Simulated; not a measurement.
# Charge state +1 of V_B in BP (F-43m), part 2 of 2

Aim: the structure, spin and electronic states of V_B in BP (F-43m) with charge +1. The model is a cell of 36 host atoms with 1 B taken out.

Plane-wave PAW DFT, r2SCAN; relaxation and single points of a defect supercell at fixed charge in a uniform background.

So far: The starting structure; Geometry, r2SCAN.

## Step 2: Geometry, r2SCAN (continued)

Level of this step: plane-wave PAW DFT, r2SCAN; relaxation of all atoms of a defect supercell at fixed charge in a uniform background; PAW set soft_1.

Step by step:

| step | energy less that of the first step (eV) | largest force component (eV/Å) |
| --- | --- | --- |
| 1 | 0.0000 | 1.7592 |
| 2 | -0.9700 | 1.2129 |
| 3 | -1.2360 | 0.4792 |
| 4 | -1.1927 | 0.7214 |
| 5 | -1.2853 | 0.1734 |
| 6 | -1.3096 | 0.2251 |
| 7 | -1.3287 | 1.0548 |
| 8 | -1.3787 | 0.5606 |
| 9 | -1.4445 | 0.2130 |
| 10 | -1.3654 | 0.7947 |
| 11 | -1.4647 | 0.0967 |
| 12 | -1.4699 | 0.0413 |
| 13 | -1.4705 | 0.0099 |

Relaxation steps 4, 10 were tried and not accepted.

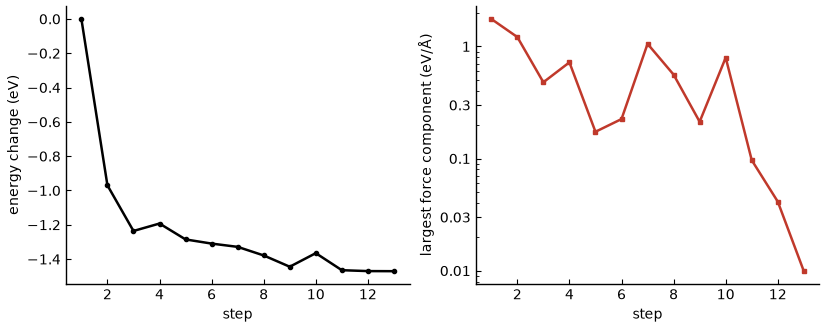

Energy and largest force along the relaxation.

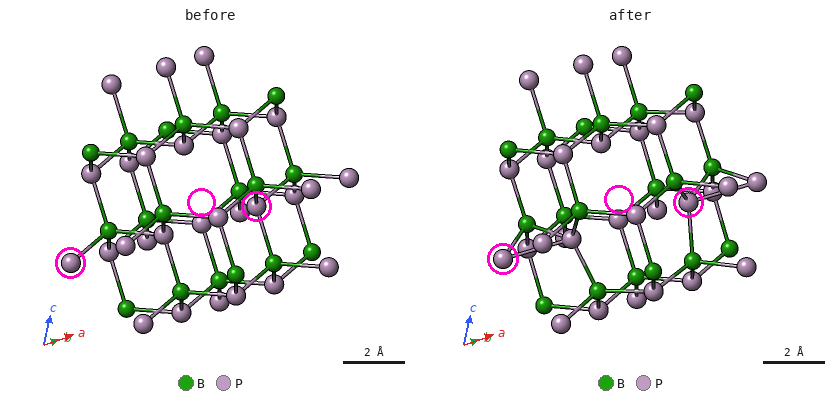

Before and after: the atoms that start within 5 Å of the centre. P22, which moves most, is ringed if it is among them. A ring with no atom in it marks the empty centre.

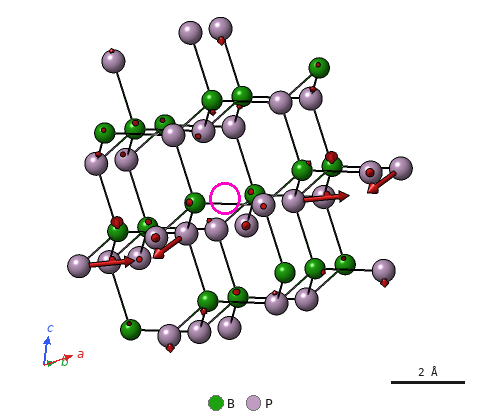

Displacements in the relaxation from the typed sites near the centre, exaggerated, the mean shift taken out; the longest in the cell stands for 0.49 Å. A ring marks the centre wherever it is empty.

The atoms that moved most (Å, from the sites as typed, ahead of the random displacement, the mean shift of all atoms taken out):

| atom | dx | dy | dz | length |
| --- | --- | --- | --- | --- |
| P22 | -0.176 | 0.321 | 0.320 | 0.486 |
| P4 | -0.220 | -0.282 | -0.282 | 0.455 |
| B11 | 0.205 | 0.051 | 0.050 | 0.217 |
| P16 | -0.079 | 0.015 | -0.057 | 0.099 |
| P2 | -0.079 | -0.057 | 0.015 | 0.099 |
| B23 | -0.043 | -0.007 | -0.067 | 0.080 |
| B27 | -0.043 | -0.067 | -0.007 | 0.080 |
| B32 | -0.035 | 0.034 | -0.057 | 0.075 |

The relaxed structure:

```xyz
35
Lattice="0.0000 4.5364 4.5364 6.8046 0.0000 6.8046 6.8046 6.8046 0.0000" Properties=species:S:1:pos:R:3 pbc="T T T"
B     0.0371    0.0041    0.0157
P     3.3284    3.3487    3.4228
B     2.2952    2.2700    0.0041
P     5.4558    5.3925    3.1265
B     4.5382    4.5875    0.0098
P     7.9750    7.9015    3.4221
B     2.3296    0.0234    2.2914
P     5.6665    3.3939    5.6590
B     4.5386    2.2760    2.3213
P     7.9754    5.6881    5.6353
B     7.0150    4.5905    2.3244
P    10.2210    7.9365    5.6704
B     4.5803    0.0067    4.5453
P     7.9471    3.3926    7.9311
B     6.8418    2.2814    4.5428
P    10.1328    5.6886    7.8872
B     9.1342    4.5573    4.5615
P    12.4707    7.9250    7.9326
B    -0.0299    2.2151    2.3079
P     3.4461    5.7038    5.6626
B     2.2592    4.5284    2.2625
P     5.4995    8.2629    5.9964
B     4.4988    6.8014    2.2071
P     7.9946   10.2516    5.6854
B     2.2488    2.2217    4.5512
P     5.6925    5.6852    7.9489
B     4.4991    4.4730    4.5356
P     7.9945    7.9514    7.9855
P    10.2570   10.2126    7.9464
B     4.5677    2.2631    6.8016
P     7.9443    5.6753   10.2141
B     6.7749    4.5740    6.7532
P    10.2505    7.9287   10.2424
B     9.0534    6.8173    6.7603
P    12.4967   10.2149   10.2238
```

The largest force component ends at 0.0099 eV/Å, within the tolerance of 0.02 eV/Å. The energy fell by 1.47 eV, counted from the randomly displaced start.

Neighbours of the ideal centre at the end:

| atom | distance (Å) |
| --- | --- |
| P6 | 1.953 |
| P10 | 1.956 |
| P4 | 2.408 |
| P22 | 2.442 |
| B11 | 3.137 |
| B19 | 3.142 |
| B32 | 3.145 |
| B25 | 3.161 |
| B34 | 3.163 |

Among the atoms that came to bonding distance: P22–P4 2.36 Å (from 3.21).

## Step 3: Single point on the relaxed structure

Defect states can disperse in a cell of this size, so the energy is taken again at a 2×2×2 shifted mesh, on the relaxed structure. This run also reports how far each state near the gap is spread.

The sampling is now a 2×2×2 shifted mesh.

The input, qp1.point/input.yaml:

```yaml
crystal:
  checkpoint: "../qp1.relax.run"
  host: checkpoint
total_charge: 1
basis:
  ecutwfc: 500
  xc_grid: 2
hamiltonian:
  xc: r2scan
  pseudopotentials: { kind: paw, paw: { folder: soft_1 } }
kpoints:
  mp_grid: { grid: [2, 2, 2], shift: [0.5, 0.5, 0.5] }
scf:
  occupations: { method: fermi_dirac, width: 0.01 }
  max_iter: 60
output:
  forces: true
  eigenvalues: true
  charged_corrections:
    epsilon: 9.31
    static_epsilon: 9.42
    defect_position: [0.5, 0.333333, 0.666667]
  eigenstates: { localisation: true }
  populations: true
  band_densities: [{ bands: [v1, v1] }, { bands: [c1, c1] }]
  write_density: true
  write_potential: true
  volumetric_format: npy
checkpoint:
  read: "../qp1.relax.run"
  write: "../qp1.point.run"
  compress: false
  write_wavefunctions: false
  write_every: 100000
```

Command:

```bash
$ dft run input.yaml --threads 8 --pin off --max-ram 15073MiB --backend cpu --events-out ev --progress --plain --runs-dir out
```

Numbers of over 12 decimals in the logs are rounded to 6 here.

The log of the run:

```text
[...]
crystal.checkpoint: the structure is that of <dir>, a `relax` run, at its step 13: its result, under r2scan at a charge of 1 e; 35 atoms read, 0 with a starting moment; crystal.structure_sha256 for this input is
[...]
Crystal: 35 atoms, lattice volume = 420.086 Å³
Basis set: ecut = 500 eV, 10687 PW (Γ), exchange–correlation on 96×144×144 points (8 copies of the dense FFT grid, shifted against one another)
Bands: 105, of which v1, the nominal top of the filled ones, is band 70 counted from 1 (69 counted from 0)
Symmetry: 1 space group operations
[...]
k-points: 4 of 8 (time reversal used)
[...]
SCF iter   7: F=-16349.369801 eV  HF=-16349.369801 eV  |F-HF|=5.68e-10  |Δ(HF+E_count)|=   6.31e-8  Δρ=1.24e-6  dr2=9.55e-9  dr2_τ=4.55e-10  ethr=7.14e-11  ⟨swp⟩=13.5  Hψ=3054  notcnv=0
SCF 1 converged in 7 iterations: F = -16349.369801 eV  dr2 = 9.55e-9
[...]
SCF converged after 7 iterations
Free energy (F): -16349.369801 eV
[...]
Internal energy: -16349.369801 eV  (E = F + TS)
E sigma→0 (E₀):  -16349.369801 eV
Fermi energy:    8.833006 eV
[...]
--- Forces (eV/Å), atoms counted from 1 ---
  atom   1  B     -0.29578957    -0.05252312    -0.00234595
  atom   2  P      0.17894754     0.24779313    -0.09090289
  [... 1 atom left out ...]
  atom   4  P      0.08453855    -0.02273489    -0.02211709
  [... 1 atom left out ...]
  atom   6  P     -0.03534915    -0.00613762     0.21522313
  atom   7  B     -0.06065917    -0.11080332    -0.11616837
  [... 2 atoms left out ...]
  atom  10  P     -0.03987638     0.21441059    -0.00545675
  atom  11  B     -0.65195753    -0.16587772    -0.16580496
  [... 7 atoms left out ...]
  atom  19  B      0.23847933     0.12021718    -0.10704213
  [... 2 atoms left out ...]
  atom  22  P      0.24435828    -0.09060441    -0.08511868
  [... 2 atoms left out ...]
  atom  25  B     -0.33069963     0.04180135     0.37061615
  [... 6 atoms left out ...]
  atom  32  B      0.23898373    -0.10673213     0.12378604
  [... 1 atom left out ...]
  atom  34  B     -0.33015307     0.37060045     0.04086855
  [... 1 atom left out ...]
  max |Σ_I F_I| component: 1.26e-3 eV/Å
--- Charged-cell corrections in eV (Makov–Payne, q = +1.000 e, ε = 9.310 of the electrons, 9.420 with the ions) ---
[...]
E_corr1          = +0.289570  (monopole, q²α_M/2εL)
  F Makov-Payne    = n/a  (the rows are of the electrons' constant alone; dft place-levels tells what screens the charge)
[...]
--- Band table (eV) ---
[...]
[... further k-points left out ...]
--- Löwdin populations: 35 sites ---
  site symbol       q [e]
     0      B      3.6238
     1      P      4.2210
  [... 1 atom left out ...]
     3      P      4.3672
  [... 1 atom left out ...]
     5      P      4.4696
     6      B      3.6079
  [... 2 atoms left out ...]
     9      P      4.4694
    10      B      3.5909
  [... 7 atoms left out ...]
    18      B      3.5859
  [... 2 atoms left out ...]
    21      P      4.3786
  [... 2 atoms left out ...]
    24      B      3.6340
  [... 6 atoms left out ...]
    31      B      3.5859
  [... 1 atom left out ...]
    33      B      3.6340
  [... 1 atom left out ...]
  spilling = 0.008743 (of n_electrons = 140.000000)
--- Band densities, each state counted as filled ---
  window                                       electrons  max residual (eV)  cut levels
  bands: [v1, v1]                               2.000000             1.9e-9           0
  bands: [c1, c1]                               2.000000             2.8e-4           0
```

Elapsed: 5 s, on 8 threads of Intel Xeon 6975P-C (Granite Rapids), shared host; peak memory 1.5 GiB.

Under r2SCAN at a 2×2×2 shifted mesh the largest force component on this structure is 0.65 eV/Å, so it isn't at rest in these settings.

States next to the filling edge at the first k-point, on the run's own zero (eigenstates.tsv). The participation number counts the atoms that a state is spread over, of 35; bands count from 0.

| spin | band | energy (eV) | occupation | participation | largest share on | share |
| --- | --- | --- | --- | --- | --- | --- |
| both | 64 | 7.251 | 2.00 | 31.0 | P2 | 0.04 |
| both | 65 | 7.430 | 2.00 | 26.7 | P29 | 0.07 |
| both | 66 | 7.491 | 2.00 | 30.2 | B34 | 0.05 |
| both | 67 | 7.771 | 2.00 | 28.5 | P29 | 0.06 |
| both | 68 | 8.119 | 2.00 | 28.0 | B1 | 0.06 |
| both | 69 | 8.631 | 2.00 | 20.9 | P4 | 0.12 |
| both | 70 | 9.887 | 0.00 | 7.9 | P6 | 0.23 |
| both | 71 | 10.758 | 0.00 | 6.9 | P22 | 0.27 |
| both | 72 | 11.201 | 0.00 | 33.1 | P22 | 0.04 |
| both | 73 | 11.393 | 0.00 | 32.1 | P31 | 0.05 |
| both | 74 | 11.790 | 0.00 | 31.1 | P14 | 0.06 |

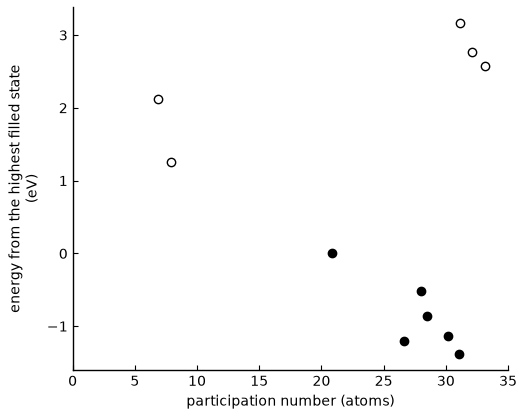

States next to the filling edge at the first k-point: energy against spread. Filled marks are occupied, open marks empty.

Under r2SCAN at the first k-point of a 2×2×2 shifted mesh, the highest filled state is spread over 21 of 35 atoms, and the lowest empty one, 1.26 eV above it, is spread over 8 of 35 atoms.

Valence electrons by atom (Löwdin), nearest atoms first, with the excess over far atoms of the same element, which can also hold differences between inequivalent host sites (the log counts sites from 0):

| atom | distance from the centre (Å) | electrons | excess |
| --- | --- | --- | --- |
| P6 | 1.95 | 4.470 | 0.211 |
| P10 | 1.96 | 4.469 | 0.211 |
| P4 | 2.41 | 4.367 | 0.109 |
| P22 | 2.44 | 4.379 | 0.120 |
| B11 | 3.14 | 3.591 | -0.033 |
| B19 | 3.14 | 3.586 | -0.038 |
| B32 | 3.14 | 3.586 | -0.038 |
| B25 | 3.16 | 3.634 | 0.010 |

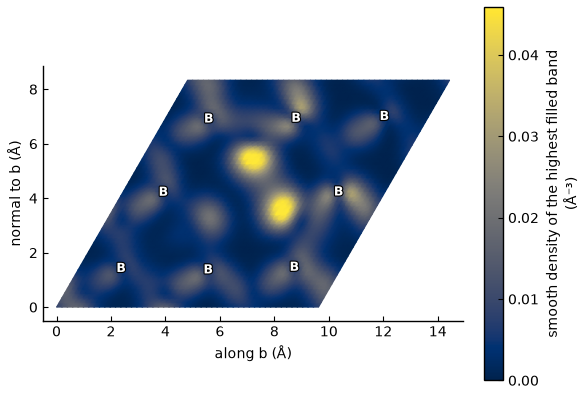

Smooth density of the highest filled band in the bc plane at fractional x = 0.500, through the centre, with atoms of B within 0.45 Å of it.

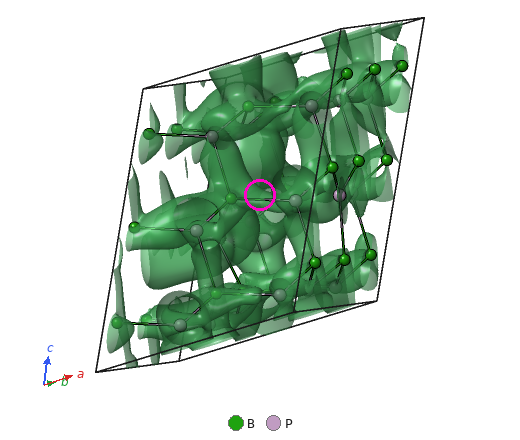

Surface of smooth density of the highest filled band = 0.0057 Å⁻³, which holds about 70 % of the integral of its size. A ring marks the centre wherever it is empty.

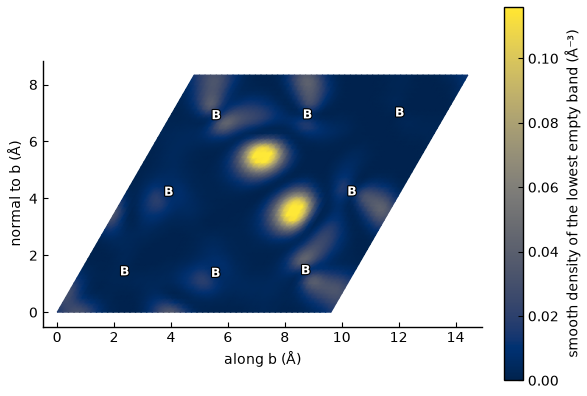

Smooth density of the lowest empty band in the bc plane at fractional x = 0.500, through the centre, with atoms of B within 0.45 Å of it.

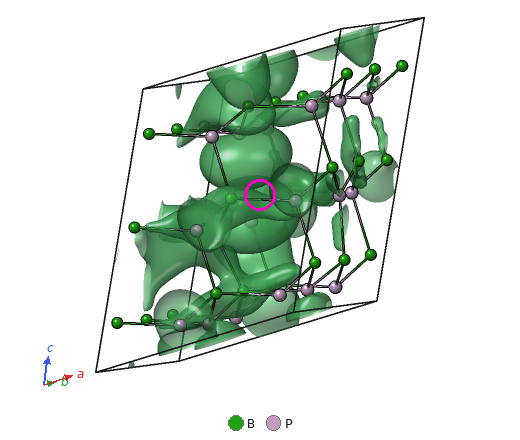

Surface of smooth density of the lowest empty band = 0.0069 Å⁻³, which holds about 70 % of the integral of its size. A ring marks the centre wherever it is empty.

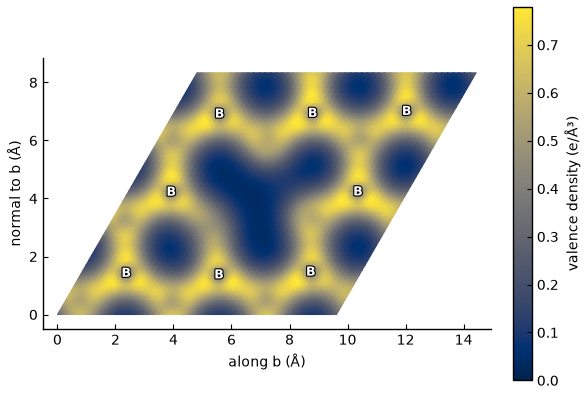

Valence density in the bc plane at fractional x = 0.500, through the centre, with atoms of B within 0.45 Å of it. It is the smooth field of the valence electrons, not physical close to the nuclei.

From the caveats of place-levels on the r2SCAN run of this state at a 2×2×2 shifted mesh, each cut to its opening words:

- charge +1: how wide its charge is, is not read beside other atoms or cores, and a band state would take no correction
- charge +1: the host's ions (past the first shell or, of a walk that freed a part, those that it held) aren't shown at rest: they stand up to 0.199 Å off their sites, 4.41 [...]
- charge +1: its sublattices stand up to 0.0184 Å off the host's, which by the two runs' forces adds about -0.17 eV to its energy against the host's, and moves the band [...]
- charge +1: its displacements don't fall off away from the defect: farther atoms stand 0.055 Å off the host's places

## Step 4: What came out

* charge: +1
* total moment: none, the run has no spin polarisation
* energy gained in the first finished relaxation of this state as set up: 1.47 eV, from the randomly displaced start
* largest displacement from the ideal sites: 0.49 Å
* atoms nearest to the centre: P 1.95, P 1.96, P 2.41, P 2.44, B 3.14, B 3.14, B 3.14, B 3.16, B 3.16 Å
* highest filled state at the first k-point: spread over 21 of 35 atoms
* lowest empty state at the first k-point: 1.26 eV above it, spread over 8 of 35 atoms

**Reading.** At charge +1 the cell relaxes by 1.47 eV from its start (a figure that depends in part on that start) in its first finished relaxation; after the last one (r2SCAN) atoms stand up to 0.49 Å from the ideal sites; at the first k-point the highest filled state is spread over 21 of 35 atoms and the lowest empty one lies 1.26 eV above it. place-levels (r2SCAN) holds charge +1 at 0 μB, and puts (+1/0) at 0.10 eV above the valence top, with a gap of 1.24 eV. The energy fell by 1.470 eV from the randomly displaced start; against the sites as typed, P22 ends farthest off, by 0.49 Å, once the mean shift is taken out. Against a neutral run at the same places, place-levels reads the difference in charge as wide (1.90 Å where it is widest against the cell, wide from 1.36 Å); the carrier so read can be that of either run. What this leaves open: the images are only 6.4 Å apart; r2SCAN makes the gap too small and tends to spread out bound carriers; force components of up to 0.65 eV/Å remain in a run at the final settings.

[Logs are printed without paths, hosts, clocks, repeated set-up lines and the standing remarks that a program may print on its own settings, such as how far it seeks lower states.]

[Hosts, paths, dates, database ids (printed as entryN), source tags and the programs' standing remarks are cut or masked in the printed files.]

[A defect's name tells the site on which it was built; relaxed atoms can leave that site.]

[For some hosts the program warned that the k-mesh of the response run may be too coarse for force constants and the static dielectric constant; such warnings are not shown here.]
